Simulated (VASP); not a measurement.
# The crystal structure of Fe

Fe (space group Cmcm, No. 63), with a = 2.412 Å, b = 4.260 Å and c = 3.867 Å. This is the relaxed structure, by PBEsol in VASP.

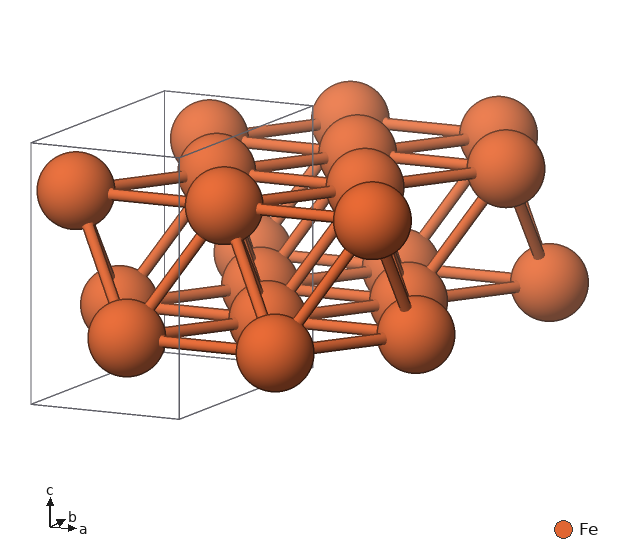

Thin lines mark the conventional cell.

Around each Fe lie twelve Fe, at the corners of an anticuboctahedron, 2.38–2.45 Å away.

The conventional cell holds 4 formula units in 39.7 Å³, which makes a density of 9.34 g/cm³. This is not the usual form of Fe, which has the space group Im3̄m.

Measured cost: 3.1 min on 4 MPI ranks of Intel Xeon Platinum 8259CL at 2.50GHz (Skylake/Cascade Lake), shared host (VASP, cell relaxation, PBEsol, spin-polarised, Fe, 4 atoms, k-mesh 10×10×6, cutoff 400 eV).
